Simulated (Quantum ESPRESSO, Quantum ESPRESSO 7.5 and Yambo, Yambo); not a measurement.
# RbCl (Fm-3m): G0W0 with Yambo, start to end

Wanted: ground state, empty states, screening and self-energy for RbCl (Fm-3m).

Program: Quantum ESPRESSO 7.5 and Yambo 5.3.0. Level of theory: PBE and many-body steps on it, plane waves. Results are calculated unless marked as measured.

## (1) The structure

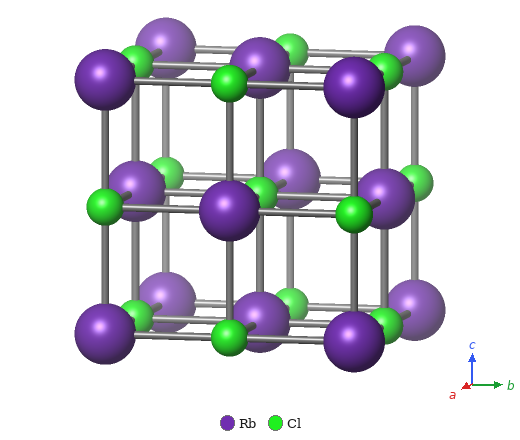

Start, viewed slightly off an axis; rubidium purple, chlorine green. This picture shows the conventional cell, with its axes. Some periodic images of atoms are drawn too.

The cell and positions come from the Crystallography Open Database and are kept as given unless a step says otherwise.

## (2) Ground state

This step: Quantum ESPRESSO 7.5; DFT, PBE, plane waves, norm-conserving pseudopotentials.

The ground-state density comes first.

Input file pw.in:

```
&control
  calculation = 'scf'
  prefix = 'x'
  outdir = 'o'
  pseudo_dir = 'pseudo'
/
&system
  ibrav = 0
  nat = 2
  ntyp = 2
  ecutwfc = 50.0
  nbnd = 13
  force_symmorphic = .true.
/
&electrons
  conv_thr = 1e-10
  electron_maxstep = 80
  mixing_beta = 0.5
/
ATOMIC_SPECIES
  Rb 85.468 Rb.upf
  Cl 35.45 Cl.upf
CELL_PARAMETERS angstrom
  -0.0000000000 3.2895000000 3.2895000000
  3.2895000000 -0.0000000000 3.2895000000
  3.2895000000 3.2895000000 -0.0000000000
ATOMIC_POSITIONS crystal
  Rb 0.0000000000 0.0000000000 0.0000000000
  Cl 0.5000000000 0.5000000000 0.5000000000
K_POINTS automatic
  6 6 6 0 0 0
```

Run with:

```console
$ OMP_NUM_THREADS=1 mpirun -n 4 pw.x -nk 4 -in pw.in > pw.out
```

Log:

```text
Program PWSCF v.7.5 starts

     This program is part of the open-source Quantum ESPRESSO suite
     for quantum simulation of materials; please cite
         "P. Giannozzi et al., J. Phys.:Condens. Matter 21 395502 (2009);
         "P. Giannozzi et al., J. Phys.:Condens. Matter 29 465901 (2017);
         "P. Giannozzi et al., J. Chem. Phys. 152 154105 (2020);
     in publications or presentations arising from this work. More details at
     Message from routine setup:
     using ibrav=0 with symmetry is DISCOURAGED, use correct ibrav instead

     G-vector sticks info

     bravais-lattice index     =            0
     lattice parameter (alat)  =       8.7911  a.u.
     unit-cell volume          =     480.4147 (a.u.)^3
     number of atoms/cell      =            2
     number of atomic types    =            2
     number of electrons       =        16.00
     number of Kohn-Sham states=           13
     kinetic-energy cutoff     =      50.0000  Ry
     charge density cutoff     =     200.0000  Ry
     scf convergence threshold =      1.0E-10
     mixing beta               =       0.5000
     number of iterations used =            8  plain     mixing
     Exchange-correlation= PBE
                           (   1   4   3   4   0   0   0)

     celldm(1)=   8.791111  celldm(2)=   0.000000  celldm(3)=   0.000000
     celldm(4)=   0.000000  celldm(5)=   0.000000  celldm(6)=   0.000000

     crystal axes: (cart. coord. in units of alat)
               a(1) = (  -0.000000   0.707107   0.707107 )
               a(2) = (   0.707107  -0.000000   0.707107 )
               a(3) = (   0.707107   0.707107  -0.000000 )

     reciprocal axes: (cart. coord. in units 2 pi/alat)
               b(1) = ( -0.707107  0.707107  0.707107 )
               b(2) = (  0.707107 -0.707107  0.707107 )
               b(3) = (  0.707107  0.707107 -0.707107 )
     Pseudo is Norm-conserving + core correction, Zval =  9.0
     Generated using ONCVPSP code by D. R. Hamann
     Using radial grid of 2308 points,  6 beta functions with:
     Pseudo is Norm-conserving + core correction, Zval =  7.0
     Generated using ONCVPSP code by D. R. Hamann
     Using radial grid of 1028 points,  6 beta functions with:
     Rb                9.00    85.46800     Rb( 1.00)
     Cl                7.00    35.45000     Cl( 1.00)

     48 Sym. Ops., with inversion, found

   Cartesian axes

     site n.     atom                  positions (alat units)
         1        Rb     tau(   1) = (   0.0000000   0.0000000   0.0000000  )
         2        Cl     tau(   2) = (   0.7071068   0.7071068   0.7071068  )

     number of k points=    16
                       cart. coord. in units 2pi/alat
        k(    1) = (   0.0000000   0.0000000   0.0000000), wk =   0.0092593
        k(    2) = (   0.1178511   0.1178511  -0.1178511), wk =   0.0740741
        k(    3) = (   0.2357023   0.2357023  -0.2357023), wk =   0.0740741
        k(    4) = (  -0.3535534  -0.3535534   0.3535534), wk =   0.0370370
        k(    5) = (   0.2357023   0.0000000  -0.0000000), wk =   0.0555556
        k(    6) = (   0.3535534   0.1178511  -0.1178511), wk =   0.2222222
        k(    7) = (  -0.2357023  -0.4714045   0.4714045), wk =   0.2222222
        k(    8) = (  -0.1178511  -0.3535534   0.3535534), wk =   0.2222222
        k(    9) = (   0.0000000  -0.2357023   0.2357023), wk =   0.1111111
        k(   10) = (   0.4714045   0.0000000  -0.0000000), wk =   0.0555556
     [... 4 further rows ...]
        k(   15) = (  -0.1178511  -0.3535534   0.5892557), wk =   0.2222222
        k(   16) = (  -0.7071068   0.2357023   0.0000000), wk =   0.1111111

     Dense  grid:    22995 G-vectors     FFT dimensions: (  40,  40,  40)

     Initial potential from superposition of free atoms

     starting charge      15.9752, renormalised to      16.0000
     Starting wfcs are    9 randomized atomic wfcs +    4 random wfcs

     per-process dynamical memory:    19.8 Mb

     Self-consistent Calculation

     iteration #  1     ecut=    50.00 Ry     beta= 0.50

     Threshold (ethr) on eigenvalues was too large:
     Diagonalizing with lowered threshold

     total energy              =     -87.21609504 Ry
     estimated scf accuracy    <       0.08357746 Ry

     iteration #  2     ecut=    50.00 Ry     beta= 0.50

     total energy              =     -87.23528009 Ry
     estimated scf accuracy    <       0.00477331 Ry

     iteration #  3     ecut=    50.00 Ry     beta= 0.50

     total energy              =     -87.23612602 Ry
     estimated scf accuracy    <       0.00103481 Ry

     iteration #  4     ecut=    50.00 Ry     beta= 0.50

     total energy              =     -87.23621833 Ry
     estimated scf accuracy    <       0.00001940 Ry

     iteration #  5     ecut=    50.00 Ry     beta= 0.50

     total energy              =     -87.23622639 Ry
     estimated scf accuracy    <       0.00000308 Ry

     iteration #  6     ecut=    50.00 Ry     beta= 0.50

     total energy              =     -87.23622752 Ry
     estimated scf accuracy    <       0.00000032 Ry

     iteration #  7     ecut=    50.00 Ry     beta= 0.50

     total energy              =     -87.23622759 Ry
     estimated scf accuracy    <          1.4E-09 Ry

     iteration #  8     ecut=    50.00 Ry     beta= 0.50

     total energy              =     -87.23622760 Ry
     estimated scf accuracy    <          2.7E-09 Ry

     iteration #  9     ecut=    50.00 Ry     beta= 0.50

     End of self-consistent calculation

          k = 0.0000 0.0000 0.0000 (  2837 PWs)   bands (ev):

   -22.8688 -10.9397  -6.9125  -6.9125  -6.9125   1.0595   1.0595   1.0595
     6.0622   9.0467   9.0467   9.0467  10.0184

          k = 0.1179 0.1179-0.1179 (  2836 PWs)   bands (ev):

   -22.8649 -10.9556  -6.9156  -6.9156  -6.9057   0.8038   0.9702   0.9702
     6.6828   8.8772   9.3906   9.3906  10.4238

          k = 0.2357 0.2357-0.2357 (  2872 PWs)   bands (ev):

   -22.8569 -10.9871  -6.9217  -6.9217  -6.8925   0.3809   0.8016   0.8016
     8.0194   8.8736  10.3417  10.3417  11.4529

          k =-0.3536-0.3536 0.3536 (  2884 PWs)   bands (ev):

     [... further k-points ...]

     highest occupied, lowest unoccupied level (ev):     1.0595    6.0622

!    total energy              =     -87.23622760 Ry
     estimated scf accuracy    <          6.5E-11 Ry

     The total energy is the sum of the following terms:
     one-electron contribution =     -20.86954624 Ry
     hartree contribution      =      15.81904037 Ry
     xc contribution           =     -23.20016521 Ry
     ewald contribution        =     -58.98555651 Ry

     convergence has been achieved in   9 iterations

     XML data file, charge density, pseudopotentials, collected wavefunctions

=------------------------------------------------------------------------------=
   JOB DONE.
=------------------------------------------------------------------------------=
```

The job ended after 2.9 s (4 MPI ranks of Arm Neoverse V2, shared host; peak memory 0.22 GiB).

This step gave:

```yaml
total_energy: -1186.9093 eV
gap: 5.003 eV
k_of_the_valence_top: 0, 0, 0
k_of_the_conduction_bottom: 0, 0, 0
least_direct_gap: 5.003 eV
```

The gap is direct, at Γ.

## (3) Bands along the symmetry lines

The cheap functional maps the bands first; the places of the edges decide which points the dearer methods must see.

Input file pw.in:

```
&control
  calculation = 'bands'
  prefix = 'x'
  outdir = 'o'
  pseudo_dir = 'pseudo'
/
&system
  ibrav = 0
  nat = 2
  ntyp = 2
  ecutwfc = 50.0
  nbnd = 14
  force_symmorphic = .true.
/
&electrons
  conv_thr = 1e-9
  electron_maxstep = 80
  diago_full_acc = .true.
  diago_thr_init = 5e-6
/
ATOMIC_SPECIES
  Rb 85.468 Rb.upf
  Cl 35.45 Cl.upf
CELL_PARAMETERS angstrom
  -0.0000000000 3.2895000000 3.2895000000
  3.2895000000 -0.0000000000 3.2895000000
  3.2895000000 3.2895000000 -0.0000000000
ATOMIC_POSITIONS crystal
  Rb 0.0000000000 0.0000000000 0.0000000000
  Cl 0.5000000000 0.5000000000 0.5000000000
K_POINTS crystal
  50
  0.00000000 0.00000000 0.00000000 1
  0.06250000 0.00000000 0.06250000 1
  0.12500000 0.00000000 0.12500000 1
  0.18750000 0.00000000 0.18750000 1
  0.25000000 0.00000000 0.25000000 1
  0.31250000 0.00000000 0.31250000 1
  0.37500000 0.00000000 0.37500000 1
  0.43750000 0.00000000 0.43750000 1
  0.50000000 0.00000000 0.50000000 1
  0.51562500 0.03125000 0.51562500 1
  0.53125000 0.06250000 0.53125000 1
  0.54687500 0.09375000 0.54687500 1
  0.56250000 0.12500000 0.56250000 1
  0.57812500 0.15625000 0.57812500 1
  0.59375000 0.18750000 0.59375000 1
  0.60937500 0.21875000 0.60937500 1
  0.62500000 0.25000000 0.62500000 1
  0.37500000 0.37500000 0.75000000 1
  0.32812500 0.32812500 0.65625000 1
  0.28125000 0.28125000 0.56250000 1
  0.23437500 0.23437500 0.46875000 1
  0.18750000 0.18750000 0.37500000 1
  0.14062500 0.14062500 0.28125000 1
  0.09375000 0.09375000 0.18750000 1
  0.04687500 0.04687500 0.09375000 1
  0.00000000 0.00000000 0.00000000 1
  0.06250000 0.06250000 0.06250000 1
  0.12500000 0.12500000 0.12500000 1
  0.18750000 0.18750000 0.18750000 1
  0.25000000 0.25000000 0.25000000 1
  0.31250000 0.31250000 0.31250000 1
  0.37500000 0.37500000 0.37500000 1
  0.43750000 0.43750000 0.43750000 1
  0.50000000 0.50000000 0.50000000 1
  0.50000000 0.46875000 0.53125000 1
  0.50000000 0.43750000 0.56250000 1
  0.50000000 0.40625000 0.59375000 1
  0.50000000 0.37500000 0.62500000 1
  0.50000000 0.34375000 0.65625000 1
  0.50000000 0.31250000 0.68750000 1
  0.50000000 0.28125000 0.71875000 1
  0.50000000 0.25000000 0.75000000 1
  0.50000000 0.21875000 0.71875000 1
  0.50000000 0.18750000 0.68750000 1
  0.50000000 0.15625000 0.65625000 1
  0.50000000 0.12500000 0.62500000 1
  0.50000000 0.09375000 0.59375000 1
  0.50000000 0.06250000 0.56250000 1
  0.50000000 0.03125000 0.53125000 1
  0.50000000 0.00000000 0.50000000 1
```

Log:

```text
[banner, memory and clock lines left out]
Program PWSCF v.7.5 starts

     Atomic positions and unit cell read from directory:
     o/x.save/

     Message from routine setup:
     using ibrav=0 with symmetry is DISCOURAGED, use correct ibrav instead

     G-vector sticks info

     bravais-lattice index     =            0
     lattice parameter (alat)  =       8.7911  a.u.
     unit-cell volume          =     480.4147 (a.u.)^3
     number of atoms/cell      =            2
     number of atomic types    =            2
     number of electrons       =        16.00
     number of Kohn-Sham states=           14
     kinetic-energy cutoff     =      50.0000  Ry
     charge density cutoff     =     200.0000  Ry
     Exchange-correlation= PBE
                           (   1   4   3   4   0   0   0)

     celldm(1)=   8.791111  celldm(2)=   0.000000  celldm(3)=   0.000000
     celldm(4)=   0.000000  celldm(5)=   0.000000  celldm(6)=   0.000000

     crystal axes: (cart. coord. in units of alat)
               a(1) = (  -0.000000   0.707107   0.707107 )
               a(2) = (   0.707107  -0.000000   0.707107 )
               a(3) = (   0.707107   0.707107  -0.000000 )

     reciprocal axes: (cart. coord. in units 2 pi/alat)
               b(1) = ( -0.707107  0.707107  0.707107 )
               b(2) = (  0.707107 -0.707107  0.707107 )
               b(3) = (  0.707107  0.707107 -0.707107 )
     Pseudo is Norm-conserving + core correction, Zval =  9.0
     Generated using ONCVPSP code by D. R. Hamann
     Using radial grid of 2308 points,  6 beta functions with:
     Pseudo is Norm-conserving + core correction, Zval =  7.0
     Generated using ONCVPSP code by D. R. Hamann
     Using radial grid of 1028 points,  6 beta functions with:
     Rb                9.00    85.46800     Rb( 1.00)
     Cl                7.00    35.45000     Cl( 1.00)

     48 Sym. Ops., with inversion, found

   Cartesian axes

     site n.     atom                  positions (alat units)
         1        Rb     tau(   1) = (   0.0000000   0.0000000   0.0000000  )
         2        Cl     tau(   2) = (   0.7071068   0.7071068   0.7071068  )

     number of k points=    50
                       cart. coord. in units 2pi/alat
        k(    1) = (   0.0000000   0.0000000   0.0000000), wk =   0.0400000
        k(    2) = (   0.0000000   0.0883883   0.0000000), wk =   0.0400000
        k(    3) = (   0.0000000   0.1767767   0.0000000), wk =   0.0400000
[...]
[... 38 further rows ...]
        k(   49) = (   0.0441942   0.7071068   0.0000000), wk =   0.0400000
        k(   50) = (   0.0000000   0.7071068   0.0000000), wk =   0.0400000

     Dense  grid:    22995 G-vectors     FFT dimensions: (  40,  40,  40)

     The potential is recalculated from file :
     o/x.save/charge-density

     Starting wfcs are    9 randomized atomic wfcs +    5 random wfcs

     Band Structure Calculation

     End of band structure calculation

          k = 0.0000 0.0000 0.0000 (  2837 PWs)   bands (ev):

   -22.8688 -10.9398  -6.9124  -6.9124  -6.9124   1.0594   1.0594   1.0594
     6.0622   9.0467   9.0467   9.0467  10.0184  10.0184

          k = 0.0000 0.0884 0.0000 (  2822 PWs)   bands (ev):

   -22.8680 -10.9429  -6.9162  -6.9162  -6.9054   0.9838   1.0528   1.0528
     6.1848   8.9286   9.1488   9.1488  10.0511  10.1417

          k = 0.0000 0.1768 0.0000 (  2834 PWs)   bands (ev):

   -22.8657 -10.9495  -6.9271  -6.9271  -6.8924   0.8072   1.0352   1.0352
     6.5064   8.6380   9.4489   9.4489  10.1468  10.4874

          k =-0.0000 0.2652 0.0000 (  2858 PWs)   bands (ev):

[...]
k = 0.0000 0.4419-0.0000 (  2866 PWs)   bands (ev):

[...]
k =-0.0000 0.5303 0.0000 (  2870 PWs)   bands (ev):

[...]
k = 0.0000 0.6187-0.0000 (  2866 PWs)   bands (ev):

[...]
k = 0.4640 0.4640-0.0000 (  2878 PWs)   bands (ev):

[...]
k = 0.3315 0.3315-0.0000 (  2862 PWs)   bands (ev):

[...]
k = 0.3094 0.7071-0.0000 (  2860 PWs)   bands (ev):

[...]
k = 0.2210 0.7071-0.0000 (  2868 PWs)   bands (ev):

[...]
k = 0.1768 0.7071-0.0000 (  2874 PWs)   bands (ev):

[...]
k = 0.0442 0.7071 0.0000 (  2884 PWs)   bands (ev):

   -22.8484 -10.8933  -7.1685  -7.0150  -7.0092   0.7411   0.9447   0.9549
     7.2917   9.1605  10.7217  11.1302  11.4117  12.8128

          k = 0.0000 0.7071 0.0000 (  2874 PWs)   bands (ev):

   -22.8484 -10.8921  -7.1700  -7.0135  -7.0135   0.7400   0.9582   0.9582
     7.2658   9.1266  10.7767  11.1044  11.4346  12.7855

     XML data file, pseudopotentials, collected wavefunctions
```

The job ended after 3.4 s (4 MPI ranks; peak memory 0.2 GiB; 13 s of CPU time).

Numbers from this step:

- gap: 5.003 eV
- k of the valence top: 0, 0, 0
- k of the conduction bottom: 0, 0, 0
- least direct gap: 5.003 eV

The gap is 5.003 eV, as in the run before at this level.

The electronic bands at the labelled points (eV, zero at the top of the highest filled band; v1 is the highest filled band, c1 the lowest empty one):

```csv
point,v4,v3,v2,v1,c1,c2,c3,c4
Γ,-7.97,0.00,0.00,0.00,5.00,7.99,7.99,7.99
X,-8.07,-0.32,-0.10,-0.10,6.21,8.07,9.72,10.04
U,-8.03,-0.40,-0.28,-0.22,6.95,8.71,9.06,9.75
jump to K,-8.03,-0.40,-0.28,-0.22,6.95,8.71,9.06,9.75
Γ,-7.97,0.00,0.00,0.00,5.00,7.99,7.99,7.99
L,-7.95,-0.86,-0.34,-0.34,7.75,7.98,10.16,10.16
W,-7.96,-0.44,-0.24,-0.24,7.67,7.67,9.34,9.37
X,-8.07,-0.32,-0.10,-0.10,6.21,8.07,9.72,10.04
```

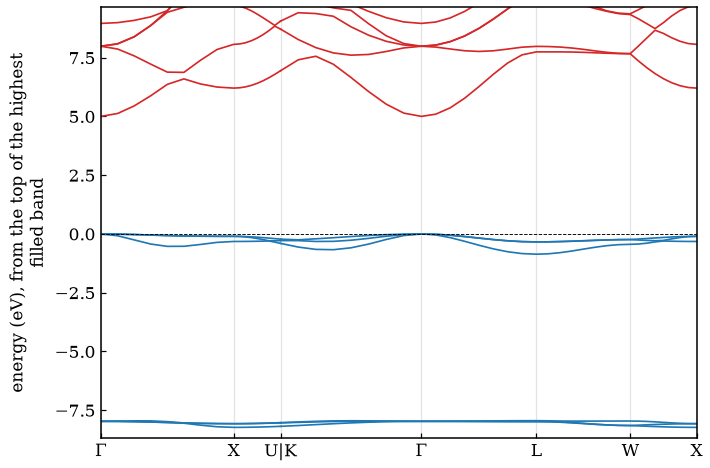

Electronic bands along the path; lines of filled and empty bands in two colours.

## (4) Empty states on the mesh, 4×4×4 mesh, 646 bands

The sums over transitions need many empty states on a uniform mesh; this step solves for them.

Input file pw.in:

```
&control
  calculation = 'nscf'
  prefix = 'x'
  outdir = 'o'
  pseudo_dir = 'pseudo'
/
&system
  ibrav = 0
  nat = 2
  ntyp = 2
  ecutwfc = 50.0
  nbnd = 646
  force_symmorphic = .true.
/
&electrons
  conv_thr = 1e-9
  electron_maxstep = 80
  diago_full_acc = .true.
  diago_thr_init = 5e-6
/
ATOMIC_SPECIES
  Rb 85.468 Rb.upf
  Cl 35.45 Cl.upf
CELL_PARAMETERS angstrom
  -0.0000000000 3.2895000000 3.2895000000
  3.2895000000 -0.0000000000 3.2895000000
  3.2895000000 3.2895000000 -0.0000000000
ATOMIC_POSITIONS crystal
  Rb 0.0000000000 0.0000000000 0.0000000000
  Cl 0.5000000000 0.5000000000 0.5000000000
K_POINTS automatic
  4 4 4 0 0 0
```

Log:

```text
[banner, memory and clock lines left out]
Program PWSCF v.7.5 starts

     Atomic positions and unit cell read from directory:
     o/x.save/

     Message from routine setup:
     using ibrav=0 with symmetry is DISCOURAGED, use correct ibrav instead

     G-vector sticks info

     bravais-lattice index     =            0
     lattice parameter (alat)  =       8.7911  a.u.
     unit-cell volume          =     480.4147 (a.u.)^3
     number of atoms/cell      =            2
     number of atomic types    =            2
     number of electrons       =        16.00
     number of Kohn-Sham states=          646
     kinetic-energy cutoff     =      50.0000  Ry
     charge density cutoff     =     200.0000  Ry
     Exchange-correlation= PBE
                           (   1   4   3   4   0   0   0)

     celldm(1)=   8.791111  celldm(2)=   0.000000  celldm(3)=   0.000000
     celldm(4)=   0.000000  celldm(5)=   0.000000  celldm(6)=   0.000000

     crystal axes: (cart. coord. in units of alat)
               a(1) = (  -0.000000   0.707107   0.707107 )
               a(2) = (   0.707107  -0.000000   0.707107 )
               a(3) = (   0.707107   0.707107  -0.000000 )

     reciprocal axes: (cart. coord. in units 2 pi/alat)
               b(1) = ( -0.707107  0.707107  0.707107 )
               b(2) = (  0.707107 -0.707107  0.707107 )
               b(3) = (  0.707107  0.707107 -0.707107 )
     Pseudo is Norm-conserving + core correction, Zval =  9.0
     Generated using ONCVPSP code by D. R. Hamann
     Using radial grid of 2308 points,  6 beta functions with:
     Pseudo is Norm-conserving + core correction, Zval =  7.0
     Generated using ONCVPSP code by D. R. Hamann
     Using radial grid of 1028 points,  6 beta functions with:
     Rb                9.00    85.46800     Rb( 1.00)
     Cl                7.00    35.45000     Cl( 1.00)

     48 Sym. Ops., with inversion, found

   Cartesian axes

     site n.     atom                  positions (alat units)
         1        Rb     tau(   1) = (   0.0000000   0.0000000   0.0000000  )
         2        Cl     tau(   2) = (   0.7071068   0.7071068   0.7071068  )

     number of k points=     8
                       cart. coord. in units 2pi/alat
        k(    1) = (   0.0000000   0.0000000   0.0000000), wk =   0.0312500
        k(    2) = (   0.1767767   0.1767767  -0.1767767), wk =   0.2500000
        k(    3) = (  -0.3535534  -0.3535534   0.3535534), wk =   0.1250000
[...]
k(    7) = (  -0.7071068   0.0000000   0.0000000), wk =   0.0937500
        k(    8) = (  -0.7071068   0.3535534   0.0000000), wk =   0.1875000

     Dense  grid:    22995 G-vectors     FFT dimensions: (  40,  40,  40)

     The potential is recalculated from file :
     o/x.save/charge-density

     Starting wfcs are    9 randomized atomic wfcs +  637 random wfcs

     Band Structure Calculation

     End of band structure calculation

          k = 0.0000 0.0000 0.0000 (  2837 PWs)   bands (ev):

   -22.8688 -10.9398  -6.9124  -6.9124  -6.9124   1.0594   1.0594   1.0594
     6.0622   9.0467   9.0467   9.0467  10.0184  10.0184  13.1512  17.8235
    17.8235  17.8235  19.2778  19.2778  19.2778  20.6412  20.6412  20.7040
[...]
[... 69 further rows ...]
[...]
247.0016 247.1574 247.1574 247.1713 247.1713 247.1713

          k = 0.1768 0.1768-0.1768 (  2872 PWs)   bands (ev):

[...]
[... 69 further rows ...]
[...]
246.2491 246.2491 247.5723 247.6511 247.6511 247.6789

          k =-0.3536-0.3536 0.3536 (  2884 PWs)   bands (ev):

[...]
52.4359  52.7391  55.5416  55.5416  56.5941  56.5941  56.8738  56.8738
     [... 69 further rows ...]
   244.0390 244.2338 244.5187 244.5187 244.5332 244.5332 244.7507 244.7533
   244.8095 244.8935 246.1003 246.1003 247.0547 247.0547

          k = 0.3536 0.0000 0.0000 (  2858 PWs)   bands (ev):

     [... further k-points ...]

     highest occupied, lowest unoccupied level (ev):     1.0594    6.0622

     XML data file, pseudopotentials, collected wavefunctions
```

Wall time 85 s (4 MPI ranks); peak memory 1.1 GiB.

Numbers from this step:

| Quantity | Value |
| --- | --- |
| gap | 5.003 eV |
| k of the valence top | 0, 0, 0 |
| k of the conduction bottom | 0, 0, 0 |
| least direct gap | 5.003 eV |
| k points computed | 8 |
| lowest point of the top converged band, above the valence top | 243.7556 eV |

On this mesh the gap is 5.003 eV.

(Continued in part 2 of 2.)

[Paths, hosts, dates, memory and timing lines, banners, echoed tables and standing remarks are left out of the program output.]

[Logs are printed without paths, hosts, clocks, repeated set-up lines and the standing remarks that a program may print on its own settings, such as how far it seeks lower states.]

[Runs of the session that timed out or met a known fault of the program may be left out.]

[Hosts, paths, dates, database ids (printed as entryN), source tags and the programs' standing remarks are cut or masked in the printed files.]
